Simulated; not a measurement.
# Trimethyl borate (C₃H₉BO₃): single points with varied inputs

Aim: run trimethyl borate (C₃H₉BO₃) under a spread of inputs, and see what each costs and gives.

Program: an electronic-structure code, Gaussian basis. Level of theory: the settings change from run to run. These are calculated values, not measurements.

## (1) The relaxed structure

The structure was relaxed beforehand with PBE0-D4 in a triple-zeta def2 set.

16 atoms, charge 0, spin multiplicity 1.

Atoms are counted from 1 here; the program's logs count them from 0.

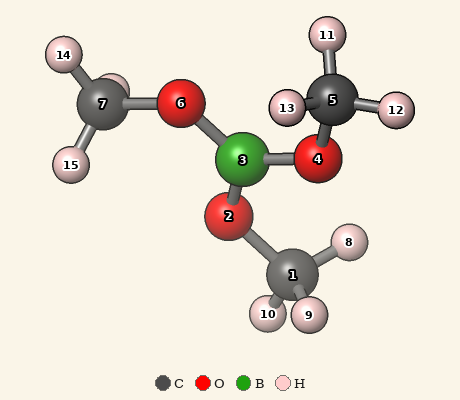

The geometry (carbon dark grey, oxygen red, boron green, hydrogen pink); atoms are numbered from 1 in the order of the file.

Coordinates:

```xyz
16
C3H9BO3
C     1.4107   -1.9158   -0.3488
O     0.6473   -1.0897    0.5042
B    -0.0016   -0.0016    0.0027
O     0.0852    0.2914   -1.3251
C    -0.5852    1.4181   -1.8484
O    -0.7373    0.7936    0.8292
C    -0.8297    0.4935    2.2055
H     0.7899   -2.3571   -1.1331
H     2.2193   -1.3549   -0.8250
H     1.8381   -2.7128    0.2604
H    -1.6648    1.3449   -1.6929
H    -0.3793    1.4565   -2.9184
H    -0.2325    2.3416   -1.3816
H    -1.4591    1.2547    2.6672
H     0.1547    0.5050    2.6809
H    -1.2784   -0.4901    2.3677
```

## (2) B97M-V/6-31G

This run has multiplicity 3, restricted open-shell orbitals, high accuracy.

in.yaml

```yaml
crystal:
  periodic: [false, false, false]
  atoms:
    - {symbol: C, position_ang: [1.410699, -1.915841, -0.348758]}
    - {symbol: O, position_ang: [0.647315, -1.089666, 0.504226]}
    - {symbol: B, position_ang: [-0.001625, -0.001624, 0.002746]}
    - {symbol: O, position_ang: [0.085179, 0.291381, -1.325068]}
    - {symbol: C, position_ang: [-0.585213, 1.418117, -1.848420]}
    - {symbol: O, position_ang: [-0.737339, 0.793591, 0.829165]}
    - {symbol: C, position_ang: [-0.829669, 0.493541, 2.205511]}
    - {symbol: H, position_ang: [0.789947, -2.357115, -1.133124]}
    - {symbol: H, position_ang: [2.219257, -1.354886, -0.825008]}
    - {symbol: H, position_ang: [1.838145, -2.712841, 0.260359]}
    - {symbol: H, position_ang: [-1.664839, 1.344903, -1.692938]}
    - {symbol: H, position_ang: [-0.379303, 1.456479, -2.918447]}
    - {symbol: H, position_ang: [-0.232483, 2.341619, -1.381631]}
    - {symbol: H, position_ang: [-1.459138, 1.254732, 2.667216]}
    - {symbol: H, position_ang: [0.154729, 0.504993, 2.680855]}
    - {symbol: H, position_ang: [-1.278361, -0.490080, 2.367715]}
basis:
  gaussian: {orbitals: 6-31G}
magnetization: {spin_polarized: false, initial_magnetization: 2}
hamiltonian: {xc: {name: B97M-V}}
accuracy: high
output: {forces: true}
```

On the command line:

```bash
$ dft run in.yaml --threads 2 --pin off --events-out ev --progress --plain --max-ram 32768MiB --backend cpu
```

Output, cut to the lines that bear on the results:

```text
Functional definition: B97M-V
  name "B97M-V"
  cite "Mardirossian & Head-Gordon, J. Chem. Phys. 142, 074111 (2015) doi:10.1063/1.4907719"
  cite "Becke, J. Chem. Phys. 107, 8554 (1997) doi:10.1063/1.475007"
  cite "Vydrov & Van Voorhis, J. Chem. Phys. 133, 244103 (2010) doi:10.1063/1.3521275"
  # Of w^i u^j: cxij and so on, Table III.
[...]
  gx(w, u) = cx00 + cx01*u + cx02*u^2 + (cx10 + cx11*u)*w
  gss(w, u) = css00 + css02*u^2 + css10*w + (css32*w^3 + css42*w^4)*u^2
  gos(w, u) = cos00 + cos01*u + cos03*u^3 + cos10*w + cos32*w^3*u^2
[...]
      + integral(e_c_pw_mod_opposite_spin*gos(b97_w_opposite, b97_u_opposite)) + vv10(b, c)
2171 factors; integrals over basis functions are off by at most 5.6e-9 eV
[...]
mean field -10065.55501601 eV, -369.9023241601 hartree, gradient 5.0e-8 eV, S^2 2.000000; 17 other end points of the search recorded, 0 dependent functions left out
[...]
reference -10065.55502118 eV, -369.9023243503 hartree; 29, 27 occupied and 52, 54 virtual orbitals, 2171 factors
Total energy: -10065.55502118 eV, -369.9023243503 hartree
Atom 0 at     1.410699    -1.915841    -0.348758 Å, force     0.022389    -0.334266     0.992945 eV/Å
Atom 1 at     0.647315    -1.089666     0.504226 Å, force     2.100978    -3.533198     1.683420 eV/Å
Atom 2 at    -0.001625    -0.001624     0.002746 Å, force     0.335787    -0.352146    -0.441482 eV/Å
Atom 3 at     0.085179     0.291381    -1.325068 Å, force    -0.018901     1.312393    -4.095945 eV/Å
Atom 4 at    -0.585213     1.418117    -1.848420 Å, force     0.291691    -0.138398    -0.893421 eV/Å
Atom 5 at    -0.737339     0.793591     0.829165 Å, force    -2.035594     2.034916     2.818656 eV/Å
Atom 6 at    -0.829669     0.493541     2.205511 Å, force    -0.753262     0.919865     0.538441 eV/Å
Atom 7 at     0.789947    -2.357115    -1.133124 Å, force    -0.261346     0.086696    -0.377817 eV/Å
Atom 8 at     2.219257    -1.354886    -0.825008 Å, force     0.104038     0.342641    -0.296380 eV/Å
Atom 9 at     1.838145    -2.712841     0.260359 Å, force    -0.036733     0.058764    -0.029231 eV/Å
Atom 10 at    -1.664839     1.344903    -1.692938 Å, force    -0.276990    -0.027345     0.168866 eV/Å
Atom 11 at    -0.379303     1.456479    -2.918447 Å, force    -0.019796     0.001471     0.087332 eV/Å
Atom 12 at    -0.232483     2.341619    -1.381631 Å, force     0.061456     0.209033     0.243039 eV/Å
Atom 13 at    -1.459138     1.254732     2.667216 Å, force     0.061790    -0.060854    -0.094130 eV/Å
Atom 14 at     0.154729     0.504993     2.680855 Å, force     0.354041    -0.160619    -0.120905 eV/Å
Atom 15 at    -1.278361    -0.490080     2.367715 Å, force     0.070452    -0.358953    -0.183388 eV/Å
Dipole moment:    -0.099236     0.077369     0.209913 e Å
```

Wall time 5 min (2 threads of AMD EPYC 7R13, shared host); peak memory 1.2 GiB.

Largest force 4.442 eV/Å, dipole 1.18 D.

## (3) B2PLYP/x2c-TZVPPall

Options: charge -1, multiplicity 2, finite nuclei.

in.yaml, as its differences from that of step 2:

```diff
@@ -20,6 +20,5 @@
 basis:
-  gaussian: {orbitals: 6-31G}
-magnetization: {spin_polarized: false, initial_magnetization: 2}
-hamiltonian: {xc: {name: B97M-V}}
-accuracy: high
-output: {forces: true}
+  gaussian: {orbitals: x2c-TZVPPall, nuclear_model: gaussian}
+total_charge: -1
+magnetization: {spin_polarized: true, initial_magnetization: 1}
+hamiltonian: {xc: {name: B2PLYP}}
```

On the command line:

```bash
$ dft run in.yaml --threads 2 --pin off --events-out ev --progress --plain --max-ram 32768MiB --backend cuda --devices 0, --max-vram 18GiB
```

Output, cut to the lines that bear on the results:

```text
Functional definition: B2PLYP
  name "B2PLYP"
  cite "Grimme, J. Chem. Phys. 124, 034108 (2006) doi:10.1063/1.2148954"
  cite "Becke, Phys. Rev. A 38, 3098 (1988) doi:10.1103/PhysRevA.38.3098"
  cite "Lee, Yang & Parr, Phys. Rev. B 37, 785 (1988) doi:10.1103/PhysRevB.37.785"
[...]
2071 factors; integrals over basis functions are off by at most 1.2e-3 eV
[...]
a density is far from that of the atoms, so the factors are made again for it
2122 factors; integrals over basis functions are off by at most 1.2e-3 eV
[...]
mean field -10066.50835970 eV, -369.9373588944 hartree, gradient 6.1e-6 eV, S^2 0.750607; 5 other end points of the search recorded, 0 dependent functions left out
7 core orbitals not correlated: weight in the atoms' cores, before any rotation towards them, 1.000 or more for the frozen orbitals, at most 0.000 for the correlated occupied ones
reference -10066.50857759 eV, -369.9373669020 hartree; 22, 21 occupied and 314, 315 virtual orbitals, 2122 factors
second order -44.26718989 eV of doubles, -0.00000000 eV of singles
Total energy: -10078.46071887 eV, -370.3765999923 hartree
Relativity: scalar
```

It took 19 s on 1 × H100 (card shared with other runs) with 2 threads of AMD EPYC 7R13, shared host; peak host memory 1.6 GiB.

⟨S²⟩ 0.751.

## (4) B97M-V/pcseg-2

Set apart from the defaults: relativity set to none.

in.yaml, as its differences from that of step 3:

```diff
@@ -20,5 +20,3 @@
 basis:
-  gaussian: {orbitals: x2c-TZVPPall, nuclear_model: gaussian}
-total_charge: -1
-magnetization: {spin_polarized: true, initial_magnetization: 1}
-hamiltonian: {xc: {name: B2PLYP}}
+  gaussian: {orbitals: pcseg-2}
+hamiltonian: {xc: {name: B97M-V}, pseudopotentials: {relativity: none}}
```

Same command.

Output, cut to the lines that bear on the results:

```text
Functional definition: B97M-V
  name "B97M-V"
  cite "Mardirossian & Head-Gordon, J. Chem. Phys. 142, 074111 (2015) doi:10.1063/1.4907719"
  cite "Becke, J. Chem. Phys. 107, 8554 (1997) doi:10.1063/1.475007"
  cite "Vydrov & Van Voorhis, J. Chem. Phys. 133, 244103 (2010) doi:10.1063/1.3521275"
  # Of w^i u^j: cxij and so on, Table III.
[...]
  gx(w, u) = cx00 + cx01*u + cx02*u^2 + (cx10 + cx11*u)*w
  gss(w, u) = css00 + css02*u^2 + css10*w + (css32*w^3 + css42*w^4)*u^2
  gos(w, u) = cos00 + cos01*u + cos03*u^3 + cos10*w + cos32*w^3*u^2
[...]
      + integral(e_c_pw_mod_opposite_spin*gos(b97_w_opposite, b97_u_opposite)) + vv10(b, c)
1588 factors; their error is unknown
[...]
mean field -10080.86095060 eV, -370.4648068815 hartree, gradient 4.1e-5 eV, S^2 0.000000; 0 other end points of the search recorded, 0 dependent functions left out
reference -10080.86104691 eV, -370.4648104208 hartree; 28, 28 occupied and 308, 308 virtual orbitals, 1588 factors
Total energy: -10080.86104691 eV, -370.4648104208 hartree
```

It took 13 s on 1 × H100 (card shared with other runs) with 2 threads of AMD EPYC 7R13, shared host; peak host memory 0.94 GiB.

## (5) wB97X-V/cc-pVTZ-DK

This run has a grid of angular degree 47.

in.yaml, as its differences from that of step 4:

```diff
@@ -20,3 +20,4 @@
 basis:
-  gaussian: {orbitals: pcseg-2}
-hamiltonian: {xc: {name: B97M-V}, pseudopotentials: {relativity: none}}
+  gaussian: {orbitals: cc-pVTZ-DK, final_grid: {core_spheres: 20, valence_spheres: 16, degree: 47}}
+hamiltonian: {xc: {name: wB97X-V}}
+output: {forces: true}
```

Launched as before.

Output, cut to the lines that bear on the results:

```text
Functional definition: wB97X-V
  name "wB97X-V"
  cite "Mardirossian & Head-Gordon, Phys. Chem. Chem. Phys. 16, 9904 (2014) doi:10.1039/C3CP54374A"
  cite "Becke, J. Chem. Phys. 107, 8554 (1997) doi:10.1063/1.475007"
  cite "Vydrov & Van Voorhis, J. Chem. Phys. 133, 244103 (2010) doi:10.1063/1.3521275"
[...]
      + integral(e_c_pw_opposite_spin*poly(b97_u_opposite, cos0, cos1)) + vv10(b, c)
1749 factors; their error is unknown
426 factors; integrals over basis functions are off by at most 7.2e-6 eV
[...]
mean field -10084.97885882 eV, -370.6161372174 hartree, gradient 2.6e-5 eV, S^2 0.000000; 0 other end points of the search recorded, 0 dependent functions left out
[...]
reference -10084.97885633 eV, -370.6161371259 hartree; 28, 28 occupied and 308, 308 virtual orbitals, 1749 factors
Total energy: -10084.97885633 eV, -370.6161371259 hartree
Relativity: scalar
[...]
Atom 6 at    -0.829669     0.493541     2.205511 Å, force    -0.023044    -0.055234     0.280422 eV/Å
Atom 7 at     0.789947    -2.357115    -1.133124 Å, force    -0.017162     0.001485    -0.008696 eV/Å
Atom 8 at     2.219257    -1.354886    -0.825008 Å, force     0.006303     0.017853    -0.003351 eV/Å
Atom 9 at     1.838145    -2.712841     0.260359 Å, force     0.009023    -0.015405     0.008165 eV/Å
Atom 10 at    -1.664839     1.344903    -1.692938 Å, force    -0.015362    -0.009906     0.010178 eV/Å
Atom 11 at    -0.379303     1.456479    -2.918447 Å, force     0.002169     0.003409    -0.021061 eV/Å
Atom 12 at    -0.232483     2.341619    -1.381631 Å, force     0.010549     0.008109     0.015790 eV/Å
Atom 13 at    -1.459138     1.254732     2.667216 Å, force    -0.012017     0.013536     0.011820 eV/Å
Atom 14 at     0.154729     0.504993     2.680855 Å, force     0.020835    -0.000015    -0.002948 eV/Å
Atom 15 at    -1.278361    -0.490080     2.367715 Å, force    -0.005427    -0.018360    -0.008748 eV/Å
Dipole moment:     0.000177     0.000080    -0.000044 e Å
```

It took 14 s on 1 × H100 (card shared with other runs) with 2 threads of AMD EPYC 7R13, shared host; peak host memory 0.93 GiB.

Largest force 0.289 eV/Å, dipole 0.00 D.

## (6) RPBE/def2-mTZVP

in.yaml, as its differences from that of step 5:

```diff
@@ -20,4 +20,4 @@
 basis:
-  gaussian: {orbitals: cc-pVTZ-DK, final_grid: {core_spheres: 20, valence_spheres: 16, degree: 47}}
-hamiltonian: {xc: {name: wB97X-V}}
+  gaussian: {orbitals: def2-mTZVP}
+hamiltonian: {xc: {name: RPBE}}
 output: {forces: true}
```

On the command line:

```bash
$ dft run in.yaml --threads 2 --pin off --events-out ev --progress --plain --max-ram 32768MiB --backend cpu
```

Output, cut to the lines that bear on the results:

```text
Functional definition: RPBE
  name "RPBE"
  cite "Hammer, Hansen & Nørskov, Phys. Rev. B 59, 7413 (1999) doi:10.1103/PhysRevB.59.7413"
  cite "Perdew, Burke & Ernzerhof, Phys. Rev. Lett. 77, 3865 (1996) doi:10.1103/PhysRevLett.77.3865"
[...]
1578 factors; their error is unknown
[...]
mean field -10081.58654713 eV, -370.4914720622 hartree, gradient 3.8e-5 eV, S^2 0.000000; 0 other end points of the search recorded, 0 dependent functions left out
[...]
reference -10081.58660372 eV, -370.4914741418 hartree; 28, 28 occupied and 147, 147 virtual orbitals, 1578 factors
Total energy: -10081.58660372 eV, -370.4914741418 hartree
Atom 0 at     1.410699    -1.915841    -0.348758 Å, force     0.281927    -0.315611    -0.281469 eV/Å
Atom 1 at     0.647315    -1.089666     0.504226 Å, force    -0.023438    -0.217514     0.799721 eV/Å
[...]
Atom 6 at    -0.829669     0.493541     2.205511 Å, force    -0.051588    -0.081935     0.496353 eV/Å
Atom 7 at     0.789947    -2.357115    -1.133124 Å, force    -0.126930    -0.168876    -0.236939 eV/Å
Atom 8 at     2.219257    -1.354886    -0.825008 Å, force     0.258497     0.100905    -0.153535 eV/Å
Atom 9 at     1.838145    -2.712841     0.260359 Å, force     0.140362    -0.244255     0.142685 eV/Å
Atom 10 at    -1.664839     1.344903    -1.692938 Å, force    -0.317962     0.029173    -0.000023 eV/Å
Atom 11 at    -0.379303     1.456479    -2.918447 Å, force     0.037319     0.043912    -0.312245 eV/Å
Atom 12 at    -0.232483     2.341619    -1.381631 Å, force     0.070629     0.299507     0.084544 eV/Å
Atom 13 at    -1.459138     1.254732     2.667216 Å, force    -0.177535     0.202441     0.168765 eV/Å
Atom 14 at     0.154729     0.504993     2.680855 Å, force     0.251610     0.004298     0.196708 eV/Å
Atom 15 at    -1.278361    -0.490080     2.367715 Å, force    -0.137322    -0.266023     0.111506 eV/Å
Dipole moment:     0.000176     0.000092    -0.000043 e Å
```

It took 3.7 s on 2 threads of AMD EPYC 7R13, shared host.

Largest force 0.830 eV/Å, dipole 0.00 D.

(Part 1 of 2 ends here.)
